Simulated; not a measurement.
# Ti2C: energy landscapes

Aim: for Ti2C, break the symmetry and see whether a relaxation comes back and disturb the structure and relax it again.

Computed with an electronic-structure code (DFT PBEsol, scalar-relativistic, plane waves, PAW, unless a step's input says otherwise).

1 further run of the same task is left out (set aside as unsound or not needed).

## (1) The structure to begin with

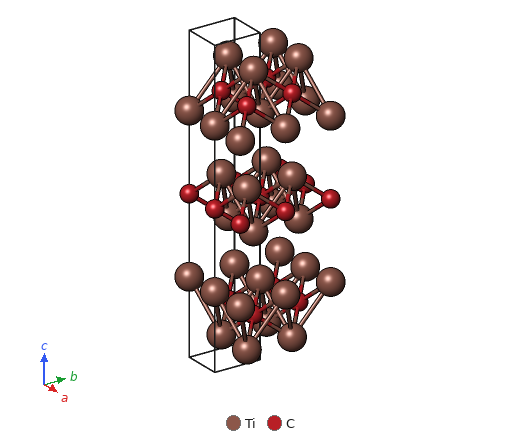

Start, viewed slightly off an axis; titanium brown, carbon red. 2×2×1 cells are drawn. The cell drawn here is the conventional one.

As a file:

```
Ti C
1.0
     1.52640    0.88127    4.77274
    -1.52640    0.88127    4.77274
     0.00000   -1.76254    4.77274
Ti C
2 1
Direct
  0.24582 0.24582 0.24582
  0.75418 0.75418 0.75418
  0.50000 0.50000 0.50000
```

It goes back to an entry of the Materials Project, which need not be the stable form.

This cell was relaxed beforehand with the same method: volume 12.84 Å³/atom, gap on the mesh none (metal).

## (2) The undisturbed cell

File input.yaml:

```yaml
crystal:
  lattice:
    - [1.5264035953, 0.8812695266, 4.7727429402]
    - [-1.5264035953, 0.8812695266, 4.7727429402]
    - [0.0, -1.7625390533, 4.7727429402]
  atoms:
    - { symbol: Ti, position: [0.2458180107, 0.2458180107, 0.2458180107] }
    - { symbol: Ti, position: [0.7541819893, 0.7541819893, 0.7541819893] }
    - { symbol: C, position: [0.5, 0.5, 0.5] }
basis:
  ecutwfc: 420
kpoints:
  mp_grid: { grid: [12, 12, 12] }
hamiltonian:
  xc: pbesol
scf:
  occupations: { method: gaussian, width: 0.15 }
output:
  forces: true
  stress: true
  eigenvalues: true
  write_density: true
  write_potential: true
  elf: true
  volumetric_format: npy
```

Run with:

```console
$ dft run input.yaml --threads 1 --pin off --max-ram 2560MiB --backend cpu --events-out ev --progress --plain --runs-dir out
```

The program printed:

```text
Warning: RAYON_NUM_THREADS=1 ignored (pool sized by the plan → 1); use --threads N
basis.fft_grid_basis auto: the FFT boxes are laid along the combinations [[1, -1, 0], [0, 1, 0], [0, -1, 1]] of the cell's own vectors, 3.053, 5.088 and 3.053 Å long. The dense box has 24×36×24 points. Along the cell's own vectors, as sized, it would have 36×36×36, 2.25 times as many. Of the 12 symmetry operations that the crystal satisfies within crystal.symmetry.tolerance (time reversal apart; of a slab, those that keep its plane) the dense box along the cell's own vectors carries 12, and the one as laid loses 8 of those. basis.fft_grid_basis: typed keeps the cell's own vectors: state it where this run's energies or levels are differenced outside the engine with another run's, or held beside a run that keeps those vectors. Those combinations have planes normal to reciprocal vector 3, as the cell's own vectors have. Each planar average written beside output.write_density, output.write_potential has a row for each plane of the box: 24. The volumetric files lie along those combinations, not along the cell's own vectors: a cube or XSF file states them, and fields.json those of NumPy files.
Engine: dft, aarch64-unknown-linux-gnu
Pseudopotentials: kind: paw
Pseudopotential: Ti, paw, valence charge 12, recommended cutoff 420 eV (normal), Ti.paw
Pseudopotential: C, paw, valence charge 4, recommended cutoff 420 eV (normal), C.paw
Functional definition: PBEsol
  exchange = pbesol_x
  correlation = pbesol_c
Crystal: 3 atoms, lattice volume = 38.521 Å³
Basis set: ecut = 420 eV, 735 PW (Γ), FFT grids on a1−a2, a2, −a2+a3, exchange–correlation on 48×72×48 points (8 copies of the dense FFT grid, shifted against one another)
Bands: 18, of which v1, the nominal top of the filled ones, is band 14 counted from 1 (13 counted from 0)
Symmetry: 12 space group operations
Space group: R-3m (ITA 166), of the structure as read, at distance tolerance 3.4e-5 Å
k-points: 189 of 1728
Non-local potential: Ti, projectors of the file, l = 0: 3, l = 1: 2, l = 2: 3, l = 3: 1
Non-local potential: C, projectors of the file, l = 0: 2, l = 1: 2, l = 2: 1
PAW form: soft (Blöchl's): semilocal exchange-correlation on the pseudo side does not see the compensation charge
PAW frozen core: Ti, regenerated for the run's functional, and the local potential with it (the file was generated under x = pbe(κ = 0.804, μ = 0.2195149727645171), c = pbe(β = 0.06672455060314922))
PAW frozen core: C, regenerated for the run's functional, and the local potential with it (the file was generated under x = pbe(κ = 0.804, μ = 0.2195149727645171), c = pbe(β = 0.06672455060314922))
PAW one-centre angular grid: Ti, 590 points (default); XC on 64 Gauss nodes
PAW one-centre angular grid: C, 110 points (default); XC on 64 Gauss nodes
Initial density: superposition of atomic densities (neutral atoms: chi_scale 0, normalization atom), corrected by the library's trained network
Initial wavefunctions: pseudopotential atomic-orbital guess
Functional: x = pbesol(κ = 0.804, μ = 0.12345679012345678), c = pbesol(β = 0.046)
SCF iter   1: F=—  HF=-5196.624396 eV  |F-HF|=—  |Δ(HF+E_count)|=         —  Δρ=8.89e-3  dr2=2.43e-2  ethr=1.77e-3  ⟨swp⟩=4.0  Hψ=13963  notcnv=0
preconditioner: auto → Kerker (q_TF=auto, 2.587 Å⁻¹)  [metal: Δε(μ)=0.025 eV  Ē_g=5.486 eV  σ=0.150 eV  W_gap=0.09  n_scr=14 (ndim 8)  ℏωp=20.7 eV  f_vac=0.000  D(μ)=1.73/eV (n_scr^D=16)]
SCF iter   2: F=—  HF=-5196.618002 eV  |F-HF|=—  |Δ(HF+E_count)|=   6.39e-3  Δρ=4.65e-3  dr2=9.03e-3  ethr=8.69e-5  ⟨swp⟩=1.0  Hψ=4919  notcnv=0
SCF iter   3: F=—  HF=-5196.615569 eV  |F-HF|=—  |Δ(HF+E_count)|=   2.43e-3  Δρ=9.56e-4  dr2=8.19e-4  ethr=3.22e-5  ⟨swp⟩=2.1  Hψ=4372  notcnv=0
SCF iter   4: F=—  HF=-5196.615404 eV  |F-HF|=—  |Δ(HF+E_count)|=   1.64e-4  Δρ=3.46e-4  dr2=6.54e-5  ethr=2.93e-6  ⟨swp⟩=2.0  Hψ=4483  notcnv=0
SCF iter   5: F=—  HF=-5196.615385 eV  |F-HF|=—  |Δ(HF+E_count)|=   1.92e-5  Δρ=7.93e-5  dr2=3.58e-6  ethr=2.34e-7  ⟨swp⟩=2.0  Hψ=4456  notcnv=0
SCF iter   6: F=—  HF=-5196.615385 eV  |F-HF|=—  |Δ(HF+E_count)|=   5.38e-7  Δρ=2.08e-5  dr2=1.50e-7  ethr=1.28e-8  ⟨swp⟩=2.0  Hψ=4420  notcnv=0
SCF iter   7: F=-5196.615385 eV  HF=-5196.615385 eV  |F-HF|=6.64e-9  |Δ(HF+E_count)|=   3.19e-8  Δρ=6.74e-6  dr2=1.63e-8  ethr=3.57e-10  ⟨swp⟩=6.4  Hψ=17569  notcnv=0
SCF 1 converged in 7 iterations: F = -5196.615385 eV  dr2 = 1.63e-8
SCF converged after 7 iterations
Free energy (F): -5196.615385 eV
Harris-Foulkes:  -5196.615385 eV  (|F-HF|=6.64e-9)
Internal energy: -5196.595161 eV  (E = F + TS)
E sigma→0 (E₀):  -5196.605273 eV
Entropy (-TS):   -0.020224 eV (-6.741 meV/atom)
Fermi energy:    13.586320 eV
--- Per-component energies (eV) ---
  E_band       = -282.760005
  E_kinetic    = 636.245536
  E_local      = -1733.627587  (includes V_loc(G=0)·N_el)
  E_nonlocal   = 42.681896
  E_hartree    = 711.599378
  E_xc         = -243.521530
  E_vxc        = -305.567004  (∫ρ·V_xc dr)
  E_paw        = -2138.957606  (= ΣΔE_a)
  E_vpaw       = -345.692517  (= ΣTr[D̂ρ^β])
  E_aug_tail   = 0.000269  (compensation charges beyond the density's cutoff)
  E_ewald      = -2471.315386
  E_core_change = 0.299869  (= ΣΔE_core)
  E_smearing   = -0.020224  (= −TS)
  E_closure    = 0.000000  (closes the sum)
  Σ components = -5196.615385   (vs F -5196.615385, Δ=0.00e0)
--- Forces (eV/Å), atoms counted from 1 ---
  atom   1  Ti     0.00000000     0.00000000    -0.00393871
  atom   2  Ti     0.00000000    -0.00000000     0.00393871
  atom   3  C      0.00000000    -0.00000000    -0.00000000
  max |Σ_I F_I| component: 9.25e-18 eV/Å
--- Stress (GPa, compression-positive) ---
        0.026407       0.000000       0.000000
        0.000000       0.026407      -0.000000
        0.000000      -0.000000       0.029224
  P = ⅓ Tr σ = 0.0273 GPa (0.273 kbar)
--- Band table (eV; the first three rows and the last of 189) ---
  k-point 0: bands = ["-42.8169", "-42.7027", "-19.5404", "-18.9742", "-18.9742", "-18.9154", "-18.8914", "-18.8914", "2.1917", "8.6430", "11.0091", "11.0091", "11.5884", "14.0926", "14.0926", "14.6090", "15.6015", "15.6015"]
  k-point 1: bands = ["-42.8116", "-42.7012", "-19.5270", "-19.0006", "-18.9802", "-18.9207", "-18.9172", "-18.8972", "2.2931", "8.7747", "10.5908", "11.0359", "11.9025", "13.9687", "14.1701", "14.6592", "15.3259", "15.6196"]
  k-point 2: bands = ["-42.7969", "-42.6976", "-19.4893", "-19.0703", "-18.9963", "-18.9878", "-18.9377", "-18.9131", "2.5706", "9.1405", "10.0246", "11.0946", "12.1344", "13.6315", "14.3909", "14.7063", "14.9047", "15.7238"]
  k-point 188: bands = ["-42.7842", "-42.7359", "-19.3417", "-19.1257", "-18.9474", "-18.9474", "-18.9186", "-18.9186", "2.4763", "7.8513", "11.1692", "11.1692", "12.7186", "13.6976", "14.4738", "14.4738", "15.4291", "15.4291"]
```

Run time: 11 s. Hardware: 1 thread of Arm Neoverse V1, shared host; peak memory 0.39 GiB.

The maps below are laid out on this run's own conventional cell (a, b, c = 3.053, 3.053, 14.318 Å).

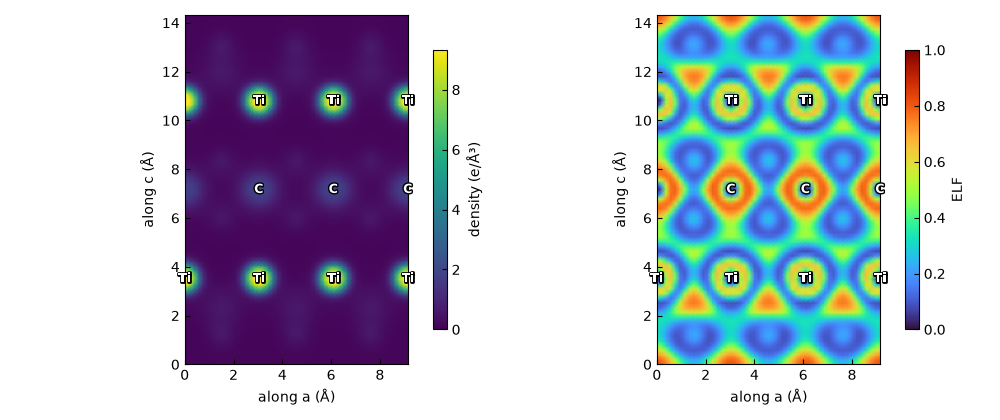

Density (left) and ELF (right) in a lattice plane of the grid's cell (edges 3.05 and 14.32 Å, at 0.000 of the third edge), which holds Ti and C. Only atoms in the plane are labelled. Both are smooth fields of the valence electrons: close to the nuclei they are not physical.

The highest ELF values outside the cores: 0.81 between the atoms, 2.2 Å from Ti; 0.80 in the shell around C, 0.7 Å from C; 0.80 beside C, off the lines to its neighbours, 0.8 Å from C.

Reference values: F = -5196.6154 eV; pressure 0.03 GPa; largest force 0.004 eV/Å; gap on the mesh none (metal).

## (3) The disturbance

All atoms moved at random, sigma 0.02 Å a component. Displacements in the unstrained cell, with the mean shift removed:

| atom | ux (Å) | uy (Å) | uz (Å) |
| --- | --- | --- | --- |
| Ti1 | -0.028 | -0.028 | 0.007 |
| Ti2 | 0.013 | 0.034 | -0.011 |
| C3 | 0.015 | -0.005 | 0.004 |

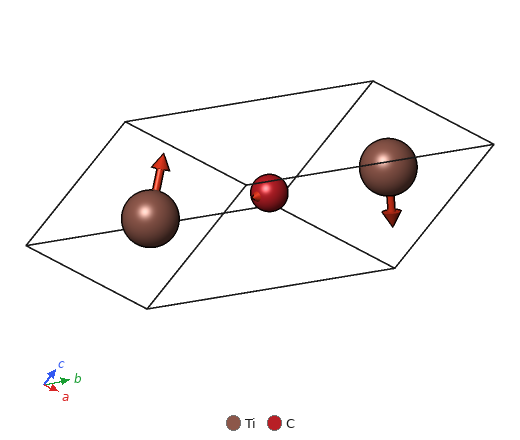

The displacements as arrows, enlarged. Each atom of the cell is drawn once.

## (4) Single point of the disturbed structure

File input.yaml:

```yaml
crystal:
  lattice:
    - [1.5264035953, 0.8812695266, 4.7727429402]
    - [-1.5264035953, 0.8812695266, 4.7727429402]
    - [0.0, -1.7625390533, 4.7727429402]
  atoms:
    - { symbol: Ti, position: [0.2316640439, 0.2502842039, 0.2570048526] }
    - { symbol: Ti, position: [0.7642183605, 0.7553787847, 0.7406655057] }
    - { symbol: C, position: [0.5041175956, 0.4943370114, 0.5023296416] }
basis:
  ecutwfc: 420
kpoints:
  mp_grid: { grid: [12, 12, 12] }
hamiltonian:
  xc: pbesol
scf:
  occupations: { method: gaussian, width: 0.15 }
output:
  forces: true
  stress: true
  eigenvalues: true
```

Run with:

```console
$ dft run input.yaml --threads 1 --pin off --max-ram 2560MiB --backend cpu --events-out ev --progress --plain --runs-dir out
```

The program printed, cut to the lines that bear on the results:

```text
Warning: RAYON_NUM_THREADS=1 ignored (pool sized by the plan → 1); use --threads N
[...]
[... 4 set-up lines as earlier in the session ...]
[...]
Crystal: 3 atoms, lattice volume = 38.521 Å³
[...]
  atom   3  C     -0.38726311     0.11076324    -0.07710238
[...]
--- Stress (GPa, compression-positive) ---
        0.609245       0.806341       2.007951
        0.806341      -1.582824       2.923477
        2.007951       2.923477      -0.724574
  P = ⅓ Tr σ = -0.5661 GPa (-5.661 kbar)
--- Band table (eV; the first three rows and the last of 868) ---
  k-point 0: bands = ["-42.8165", "-42.7039", "-19.5350", "-18.9858", "-18.9634", "-18.9171", "-18.8949", "-18.8883", "2.2016", "8.6688", "11.0261", "11.1072", "11.5830", "14.1080", "14.1145", "14.5894", "15.5696", "15.6145"]
[...]
```

Run time: 59 s. Hardware: 1 thread of Arm Neoverse V1, shared host; peak memory 0.84 GiB.

(Continued in part 2 of 3.)
